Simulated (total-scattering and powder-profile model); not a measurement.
# Small-angle scattering by a nanoparticle of NaFeAs

A sphere 2.4 nm across, with 315 atoms, was cut from crystalline NaFeAs, and its scattering of X-rays was summed over all pairs of atoms. It lies in vacuum.

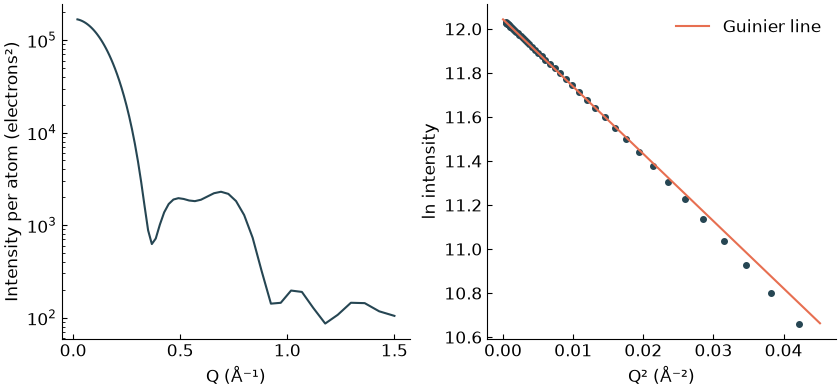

At small Q the intensity follows exp(−Q²R_g²/3). The slope of ln I against Q² is −30.5 Å², so R_g = √(3 × 30.5) = 9.6 Å; the atoms' positions give 9.4 Å. For a smooth sphere R_g = √(3/5) R, 9.3 Å for the radius of 12 Å. The first minimum, at 0.37 Å⁻¹, tells the size too: a sphere has it where QR = 4.49, so R = 12.1 Å. The structure is taken as given: this run doesn't tell whether it is the form that the compound takes at room conditions.

Unless a measurement is named, the values are calculated.
